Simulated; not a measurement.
## Run report: PdRhO2, geometry relaxation (part 1 of 2)

PdRhO2 (4 atoms in the cell), computed with DFT PBE, scalar-relativistic, plane waves, PAW, no spin polarisation.

The structure was made by swapping elements on the sites of another compound; it need not be a known phase. It belongs to a series of runs on one base structure; here: Co -> Rh on all its sites, cell and atoms relaxed.

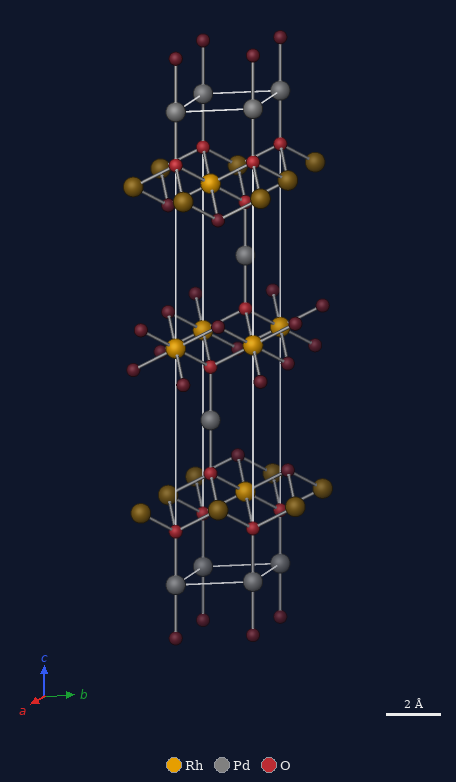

Figure 1. The input geometry (ball-and-stick view of the cell 3 times as large as that of the calculation, set on its symmetry axes, seen slightly off an axis; neighbours outside the cell are drawn fainter). Near neighbours in the crystal (not all of them lie inside the picture): Rh has 6 O at 1.96 Å; Pd has 2 O at 2.06 Å; O has 1 Pd at 2.06 Å and 3 Rh at 1.96 Å.

### Input
```yaml
crystal:
  lattice:
    - [1.4677961217, 0.847432486, 6.0982113722]
    - [-1.4677961217, 0.847432486, 6.0982113722]
    - [0.0, -1.6948649719, 6.0982113722]
  atoms:
    - { symbol: Rh, position: [0.5, 0.5, 0.5] }
    - { symbol: Pd, position: [0.0, 0.0, 0.0] }
    - { symbol: O, position: [0.1128397895, 0.1128397895, 0.1128397895] }
    - { symbol: O, position: [0.8871602105, 0.8871602105, 0.8871602105] }
basis:
  ecutwfc: 420
kpoints:
  mp_grid: { grid: [6, 6, 6] }
hamiltonian:
  xc: pbe
scf:
  occupations: { method: gaussian, width: 0.1 }
output:
  forces: true
  stress: true
  eigenvalues: true
relax:
  adjacent_minimum: "off"
  f_tol: 0.05
  max_steps: 60
  cell: { stress_tol: 0.5 }
```

Run on 1 thread of Arm Neoverse V1, 24 GiB of memory available, shared host.

Command:
```bash
dft run input.yaml --threads 1 --pin off --max-ram 2560MiB --backend cpu --events-out ev --progress --plain --runs-dir out
```

### Output
```
basis.fft_grid_basis auto: the FFT boxes are laid along the combinations [[1, 0, -1], [0, 1, -1], [0, 0, 1]] of the cell's own vectors, 2.936, 2.936 and 6.329 Å long. The dense box has 20×20×45 points. Along the cell's own vectors, as sized, it would have 45×45×45, 5.06 times as many. Of the 12 symmetry operations that the crystal satisfies within crystal.symmetry.tolerance (time reversal apart; of a slab, those that keep its plane) the dense box along the cell's own vectors carries 12, and the one as laid loses 8 of those. basis.fft_grid_basis: typed keeps the cell's own vectors: state it where this run's energies or levels are differenced outside the engine with another run's, or held beside a run that keeps those vectors.
Engine: dft, aarch64-unknown-linux-gnu
Pseudopotentials: kind: paw
Pseudopotential: Rh, paw, valence charge 17, recommended cutoff 420 eV (normal), Rh.paw
Pseudopotential: Pd, paw, valence charge 18, recommended cutoff 420 eV (normal), Pd.paw
Pseudopotential: O, paw, valence charge 6, recommended cutoff 420 eV (normal), O.paw
Functional definition: PBE
  parameter kappa = 0.804
  parameter beta = 0.06672455060314922
  exchange = pbe_x(kappa = kappa, mu = beta*pi^2/3)
  correlation = pbe_c(beta = beta)
Crystal: 4 atoms, lattice volume = 45.512 Å³
Basis set: ecut = 420 eV, 885 PW (Γ), FFT grids on a1−a3, a2−a3, a3, exchange–correlation on 40×40×90 points (8 copies of the dense FFT grid, shifted against one another)
Bands: 29, of which v1, the nominal top of the filled ones, is band 24 counted from 1 (23 counted from 0)
Symmetry: 12 space group operations
Space group: R-3m (ITA 166), of the structure as read, at distance tolerance 3.6e-5 Å
k-points: 32 of 216
Non-local potential: Rh, projectors of the file, l = 0: 3, l = 1: 2, l = 2: 2, l = 3: 1
Non-local potential: Pd, projectors of the file, l = 0: 2, l = 1: 2, l = 2: 2, l = 3: 1
Non-local potential: O, projectors of the file, l = 0: 2, l = 1: 2, l = 2: 1
PAW form: soft (Blöchl's): semilocal exchange-correlation on the pseudo side does not see the compensation charge
PAW one-centre angular grid: Rh, 590 points (default); XC on 64 Gauss nodes
PAW one-centre angular grid: Pd, 590 points (default); XC on 64 Gauss nodes
PAW one-centre angular grid: O, 110 points (default); XC on 64 Gauss nodes
Initial density: superposition of atomic densities (neutral atoms: chi_scale 0, normalization atom), corrected by the library's trained network
Initial wavefunctions: pseudopotential atomic-orbital guess
Functional: x = pbe(κ = 0.804, μ = 0.2195149727645171), c = pbe(β = 0.06672455060314922)
SCF iter   1: F=—  HF=-14507.574061 eV  |F-HF|=—  |Δ(HF+E_count)|=         —  Δρ=1.11e-2  dr2=7.10e-2  ethr=1.77e-3  ⟨swp⟩=5.5  Hψ=3739  notcnv=0
preconditioner: auto → LDOS  [insulator: Δε(μ)=0.627 eV  Ē_g=10.942 eV  σ=0.100 eV  W_gap=0.69  n_scr=16 (ndim 8)  ℏωp=30.6 eV  f_vac=0.012  D(μ)=0.98/eV (n_scr^D=2)  ε∞_Penn≈8.8  β→1.0]
SCF iter   2: F=—  HF=-14507.601423 eV  |F-HF|=—  |Δ(HF+E_count)|=   2.74e-2  Δρ=1.87e-2  dr2=2.72e-1  ethr=1.51e-4  ⟨swp⟩=2.0  Hψ=1726  notcnv=0  defer=35
SCF iter   3: F=—  HF=-14507.569948 eV  |F-HF|=—  |Δ(HF+E_count)|=   3.15e-2  Δρ=2.54e-3  dr2=1.32e-3  ethr=1.51e-4  ⟨swp⟩=2.1  Hψ=1316  notcnv=0  defer=35
SCF iter   4: F=—  HF=-14507.569525 eV  |F-HF|=—  |Δ(HF+E_count)|=   4.23e-4  Δρ=7.00e-4  dr2=4.50e-4  ethr=2.81e-6  ⟨swp⟩=2.2  Hψ=1858  notcnv=0
SCF iter   5: F=—  HF=-14507.569507 eV  |F-HF|=—  |Δ(HF+E_count)|=   1.79e-5  Δρ=3.35e-4  dr2=4.54e-5  ethr=9.57e-7  ⟨swp⟩=1.1  Hψ=890  notcnv=0
SCF iter   6: F=—  HF=-14507.569397 eV  |F-HF|=—  |Δ(HF+E_count)|=   1.10e-4  Δρ=1.21e-4  dr2=1.07e-5  ethr=9.67e-8  ⟨swp⟩=2.1  Hψ=1229  notcnv=0
SCF iter   7: F=-14507.569396 eV  HF=-14507.569396 eV  |F-HF|=3.15e-9  |Δ(HF+E_count)|=   8.21e-7  Δρ=8.82e-6  dr2=2.08e-8  ethr=2.13e-10  ⟨swp⟩=7.7  Hψ=4206  notcnv=0
SCF 1 converged in 7 iterations: F = -14507.569396 eV  dr2 = 2.08e-8
  greatest PAW one-centre occupation: 1.000 electrons in one spin orbital (limit 2), on the Rh atom at site 0 (counted from 0), in its partial waves of l = 0
relax step   1: F+E_penalty+E_count = -14507.56939615 eV  Δ(F+E_penalty+E_count) = +0.000e0 eV  max|allowed force component| = 2.101e0 eV/Å  Δτ_max = 0.0000 Å  P = +20.220 GPa  Ω = 45.512 Å³  (7 SCF iters, dr2 threshold 1.00e-7 eV, accepted)
Crystal: 4 atoms, lattice volume = 48.769 Å³
Basis set: ecut = 420 eV, 951 PW (Γ), FFT grids on a1−a3, a2−a3, a3, exchange–correlation on 40×40×90 points (8 copies of the dense FFT grid, shifted against one another)
Initial density: handed on by an earlier stage of this run
Initial wavefunctions: those handed on with the density
iter 1 solved again at ethr=2.01e-4 eV; its pass at ethr=3.10e-3 eV (dr2=9.45e-2 eV) is discarded
SCF iter   1: F=—  HF=-14507.892300 eV  |F-HF|=—  |Δ(HF+E_count)|=         —  Δρ=1.38e-2  dr2=9.55e-2  ethr=2.01e-4  ⟨swp⟩=1.0  Hψ=4431  notcnv=0
preconditioner: auto → LDOS  [insulator: Δε(μ)=0.567 eV  Ē_g=10.357 eV  σ=0.100 eV  W_gap=0.73  n_scr=16 (ndim 8)  ℏωp=29.6 eV  f_vac=0.021  D(μ)=1.26/eV (n_scr^D=4)  ε∞_Penn≈9.2  β→1.0]
SCF iter   2: F=—  HF=-14507.905182 eV  |F-HF|=—  |Δ(HF+E_count)|=   1.29e-2  Δρ=1.78e-2  dr2=1.22e-1  ethr=2.01e-4  ⟨swp⟩=2.0  Hψ=1600  notcnv=0
SCF iter   3: F=—  HF=-14507.881520 eV  |F-HF|=—  |Δ(HF+E_count)|=   2.37e-2  Δρ=2.70e-3  dr2=2.78e-3  ethr=2.01e-4  ⟨swp⟩=2.2  Hψ=1459  notcnv=0  defer=18
SCF iter   4: F=—  HF=-14507.881414 eV  |F-HF|=—  |Δ(HF+E_count)|=   1.06e-4  Δρ=7.65e-4  dr2=1.68e-4  ethr=5.91e-6  ⟨swp⟩=2.0  Hψ=1259  notcnv=0  defer=18
SCF iter   5: F=—  HF=-14507.881302 eV  |F-HF|=—  |Δ(HF+E_count)|=   1.12e-4  Δρ=2.92e-4  dr2=2.43e-5  ethr=3.58e-7  ⟨swp⟩=2.0  Hψ=1583  notcnv=0  defer=18
SCF iter   6: F=—  HF=-14507.881306 eV  |F-HF|=—  |Δ(HF+E_count)|=   3.84e-6  Δρ=9.75e-5  dr2=6.04e-6  ethr=5.18e-8  ⟨swp⟩=2.0  Hψ=1138  notcnv=0  defer=18
SCF iter   7: F=-14507.881305 eV  HF=-14507.881305 eV  |F-HF|=7.39e-8  |Δ(HF+E_count)|=   6.31e-7  Δρ=2.87e-5  dr2=1.90e-7  ethr=8.51e-10  ⟨swp⟩=7.0  Hψ=4095  notcnv=0
SCF 2 converged in 7 iterations: F = -14507.881305 eV  dr2 = 1.90e-7
relax step   2: F+E_penalty+E_count = -14507.88130492 eV  Δ(F+E_penalty+E_count) = -3.119e-1 eV  max|allowed force component| = 8.533e-1 eV/Å  Δτ_max = 0.0083 Å  P = +2.541 GPa  Ω = 48.769 Å³  energy of the carried Pulay correction = -1.239e-2 eV  (7 SCF iters, dr2 threshold 4.00e-7 eV, accepted)
Crystal: 4 atoms, lattice volume = 49.029 Å³
Basis set: ecut = 420 eV, 963 PW (Γ), FFT grids on a1−a3, a2−a3, a3, exchange–correlation on 40×40×90 points (8 copies of the dense FFT grid, shifted against one another)
iter 1 solved again at ethr=1.23e-4 eV; its pass at ethr=3.10e-3 eV (dr2=5.77e-2 eV) is discarded
SCF iter   1: F=—  HF=-14507.922587 eV  |F-HF|=—  |Δ(HF+E_count)|=         —  Δρ=7.16e-3  dr2=5.73e-2  ethr=1.23e-4  ⟨swp⟩=1.0  Hψ=4186  notcnv=0
preconditioner: auto → LDOS  [insulator: Δε(μ)=0.591 eV  Ē_g=10.303 eV  σ=0.100 eV  W_gap=0.62  n_scr=16 (ndim 8)  ℏωp=29.5 eV  f_vac=0.017  D(μ)=1.08/eV (n_scr^D=2)  ε∞_Penn≈9.2  β→1.0]
SCF iter   2: F=—  HF=-14507.922196 eV  |F-HF|=—  |Δ(HF+E_count)|=   3.92e-4  Δρ=9.16e-3  dr2=4.05e-2  ethr=1.22e-4  ⟨swp⟩=2.3  Hψ=1523  notcnv=0
SCF iter   3: F=—  HF=-14507.916398 eV  |F-HF|=—  |Δ(HF+E_count)|=   5.80e-3  Δρ=2.70e-3  dr2=2.06e-3  ethr=8.62e-5  ⟨swp⟩=1.0  Hψ=1112  notcnv=0
SCF iter   4: F=—  HF=-14507.916062 eV  |F-HF|=—  |Δ(HF+E_count)|=   3.36e-4  Δρ=7.82e-4  dr2=3.05e-4  ethr=4.39e-6  ⟨swp⟩=2.5  Hψ=1503  notcnv=0
SCF iter   5: F=—  HF=-14507.915984 eV  |F-HF|=—  |Δ(HF+E_count)|=   7.88e-5  Δρ=2.41e-4  dr2=1.73e-5  ethr=6.50e-7  ⟨swp⟩=2.0  Hψ=1327  notcnv=0
SCF iter   6: F=—  HF=-14507.915983 eV  |F-HF|=—  |Δ(HF+E_count)|=   7.02e-7  Δρ=8.80e-5  dr2=2.75e-6  ethr=3.67e-8  ⟨swp⟩=2.0  Hψ=1556  notcnv=0
SCF iter   7: F=-14507.915983 eV  HF=-14507.915983 eV  |F-HF|=7.61e-8  |Δ(HF+E_count)|=   2.66e-7  Δρ=1.76e-5  dr2=1.20e-7  ethr=8.51e-10  ⟨swp⟩=5.8  Hψ=3734  notcnv=0
SCF 3 converged in 7 iterations: F = -14507.915983 eV  dr2 = 1.20e-7
relax step   3: F+E_penalty+E_count = -14507.91598263 eV  Δ(F+E_penalty+E_count) = -3.468e-2 eV  max|allowed force component| = 1.902e-1 eV/Å  Δτ_max = 0.0251 Å  P = +0.637 GPa  Ω = 49.029 Å³  energy of the carried Pulay correction = -1.335e-2 eV  (7 SCF iters, dr2 threshold 4.00e-7 eV, accepted)
Crystal: 4 atoms, lattice volume = 49.094 Å³
Basis set: ecut = 420 eV, 969 PW (Γ), FFT grids on a1−a3, a2−a3, a3, exchange–correlation on 40×40×90 points (8 copies of the dense FFT grid, shifted against one another)
iter 1 solved again at ethr=9.94e-6 eV; its pass at ethr=3.10e-3 eV (dr2=4.67e-3 eV) is discarded
SCF iter   1: F=—  HF=-14507.918113 eV  |F-HF|=—  |Δ(HF+E_count)|=         —  Δρ=2.30e-3  dr2=4.70e-3  ethr=9.94e-6  ⟨swp⟩=1.0  Hψ=3395  notcnv=0
preconditioner: auto → LDOS  [insulator: Δε(μ)=0.599 eV  Ē_g=10.286 eV  σ=0.100 eV  W_gap=0.59  n_scr=16 (ndim 8)  ℏωp=29.5 eV  f_vac=0.016  D(μ)=1.02/eV (n_scr^D=2)  ε∞_Penn≈9.2  β→1.0]
SCF iter   2: F=—  HF=-14507.918281 eV  |F-HF|=—  |Δ(HF+E_count)|=   1.68e-4  Δρ=3.02e-3  dr2=4.69e-3  ethr=9.94e-6  ⟨swp⟩=2.0  Hψ=1337  notcnv=0
SCF iter   3: F=—  HF=-14507.917604 eV  |F-HF|=—  |Δ(HF+E_count)|=   6.77e-4  Δρ=8.14e-4  dr2=2.13e-4  ethr=9.94e-6  ⟨swp⟩=1.0  Hψ=928  notcnv=0
SCF iter   4: F=—  HF=-14507.917568 eV  |F-HF|=—  |Δ(HF+E_count)|=   3.64e-5  Δρ=1.62e-4  dr2=1.71e-5  ethr=4.53e-7  ⟨swp⟩=2.2  Hψ=1351  notcnv=0
SCF iter   5: F=—  HF=-14507.917564 eV  |F-HF|=—  |Δ(HF+E_count)|=   3.49e-6  Δρ=5.66e-5  dr2=1.16e-6  ethr=3.64e-8  ⟨swp⟩=2.0  Hψ=1324  notcnv=0
SCF iter   6: F=-14507.917564 eV  HF=-14507.917565 eV  |F-HF|=3.16e-7  |Δ(HF+E_count)|=   1.11e-7  Δρ=2.84e-5  dr2=3.67e-7  ethr=8.51e-10  ⟨swp⟩=5.0  Hψ=3605  notcnv=0
SCF 4 converged in 6 iterations: F = -14507.917564 eV  dr2 = 3.67e-7
relax step   4: F+E_penalty+E_count = -14507.91756421 eV  Δ(F+E_penalty+E_count) = -1.582e-3 eV  max|allowed force component| = 3.215e-3 eV/Å  Δτ_max = 0.0089 Å  P = +0.088 GPa  Ω = 49.094 Å³  energy of the carried Pulay correction = -1.359e-2 eV  (6 SCF iters, dr2 threshold 4.00e-7 eV, accepted)
Basis set: ecut = 420 eV, 969 PW (Γ), FFT grids on a1−a3, a2−a3, a3, exchange–correlation on 48×48×90 points (8 copies of the dense FFT grid, shifted against one another)
Initial wavefunctions: pseudopotential atomic-orbital guess (no wavefunctions were taken with the density)
iter 1 solved again at ethr=3.27e-7 eV; its pass at ethr=3.10e-3 eV (dr2=1.54e-4 eV) is discarded
SCF iter   1: F=—  HF=-14507.938124 eV  |F-HF|=—  |Δ(HF+E_count)|=         —  Δρ=1.31e-3  dr2=7.49e-5  ethr=3.27e-7  ⟨swp⟩=3.0  Hψ=5801  notcnv=0
preconditioner: auto → LDOS  [insulator: Δε(μ)=0.599 eV  Ē_g=10.287 eV  σ=0.100 eV  W_gap=0.60  n_scr=16 (ndim 8)  ℏωp=29.5 eV  f_vac=0.017  D(μ)=1.03/eV (n_scr^D=2)  ε∞_Penn≈9.2  β→1.0]
SCF iter   2: F=—  HF=-14507.940782 eV  |F-HF|=—  |Δ(HF+E_count)|=   2.66e-3  Δρ=4.59e-4  dr2=6.91e-5  ethr=1.59e-7  ⟨swp⟩=2.0  Hψ=1424  notcnv=0
SCF iter   3: F=—  HF=-14507.940762 eV  |F-HF|=—  |Δ(HF+E_count)|=   2.00e-5  Δρ=1.94e-4  dr2=1.44e-5  ethr=1.47e-7  ⟨swp⟩=2.0  Hψ=1411  notcnv=0
SCF iter   4: F=—  HF=-14507.940762 eV  |F-HF|=—  |Δ(HF+E_count)|=   2.85e-7  Δρ=4.56e-5  dr2=5.27e-7  ethr=3.07e-8  ⟨swp⟩=2.2  Hψ=1218  notcnv=0
SCF iter   5: F=—  HF=-14507.940761 eV  |F-HF|=—  |Δ(HF+E_count)|=   1.05e-6  Δρ=7.94e-6  dr2=1.67e-8  ethr=1.12e-9  ⟨swp⟩=2.0  Hψ=1398  notcnv=0
SCF iter   6: F=-14507.940761 eV  HF=-14507.940761 eV  |F-HF|=9.82e-10  |Δ(HF+E_count)|=   2.56e-8  Δρ=1.55e-6  dr2=1.49e-9  ethr=8.51e-12  ⟨swp⟩=4.0  Hψ=3052  notcnv=0
SCF 5 converged in 6 iterations: F = -14507.940761 eV  dr2 = 1.49e-9
relax step   5: F+E_penalty+E_count = -14507.94076145 eV  Δ(F+E_penalty+E_count) = -2.320e-2 eV  max|allowed force component| = 2.670e-3 eV/Å  Δτ_max = 0.0000 Å  P = +0.775 GPa  Ω = 49.094 Å³  stress off target by 9.10e-1 GPa  SCF on the basis re-selected at this cell (its energy is not comparable with the rows above)  (6 SCF iters)
basis re-selected at this cell: Δ(F+E_penalty+E_count) = -2.320e-2 eV, ΔP = +0.687 GPa vs the last step (what re-selecting the basis moved, of the pressure what is left beyond the Pulay correction that the steps carried, after the strain that the cell walked since its last selection, with what the two solves' SCF thresholds leave and, on support functions, any second-order correction that the steps lacked; it is no measure of the basis error at this ecutwfc). The dense FFT grid was sized anew with the basis: this SCF ran on 24×24×45 points, the steps before it on 20×20×45, so part of this shift can come from that change (see relax.cell in the input reference). This SCF's stress stands 9.10e-1 GPa from its target on what of the cell is left free (relax.cell.stress_tol is 5.00e-1 GPa) and its largest allowed force component is 2.67e-3 eV/Å (relax.f_tol is 5.00e-2 eV/Å): not within both, so this SCF does not close the relaxation
Crystal: 4 atoms, lattice volume = 49.312 Å³
iter 1 solved again at ethr=3.98e-7 eV; its pass at ethr=3.10e-3 eV (dr2=1.87e-4 eV) is discarded
```

Timing: the PBE cell relaxation behind this (4 atoms in its input) took 23 s of wall time on one thread of Arm Neoverse V1. The machine was shared, and the program was a development build.
